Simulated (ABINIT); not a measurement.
# Electron bands of SrTaNO₂

SrTaNO₂, orthorhombic, space group Pmm2 (No. 25), a = 4.055 Å, b = 4.098 Å and c = 4.076 Å. These bands were computed with LDA in ABINIT (a plane-wave cutoff of 980 eV). Dots are the computed points. Zero is the top of the valence band.

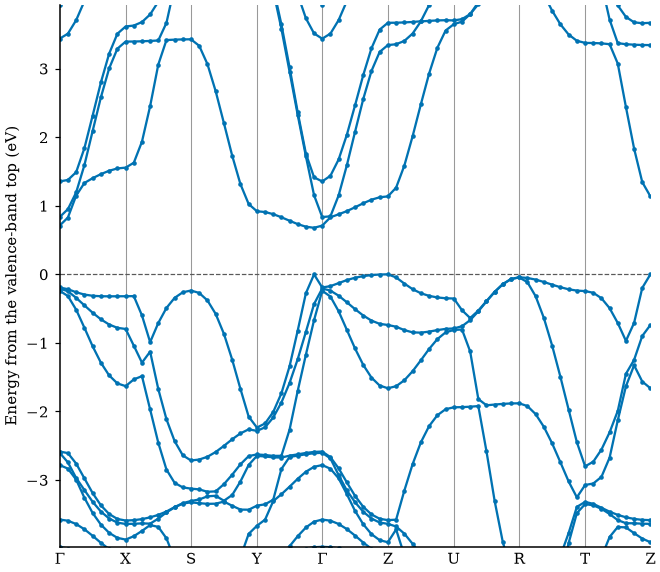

**Where on the path is the highest filled state?** At Z. Another maximum, between Γ and Y (about 12 % of the way from Γ), lies only 1 meV lower.

**Where is the bottom of the conduction band?** Between Γ and Y (about 12 % of the way from Γ).

**Is the gap on this path direct, and how large is it?** It is indirect, but only by 1 meV: 0.68 eV.

No spin–orbit coupling is included, which for Ta changes the bands noticeably. The run says nothing on whether this crystal structure is the stable one.

Wall times in the study that this comes from, which may hold more runs than are used here (ABINIT, LDA, SrTaNO2, 5 atoms, cutoff 36 Ha), all on 4 MPI ranks of Arm Neoverse V2, shared host:

| run | k-mesh | wall time |
| --- | --- | --- |
| SCF | 6×6×6 | 1.8 min |
| bands | – | 89 s |

Each time is that of one step. Some steps read the files of earlier runs, which need not all be listed here.
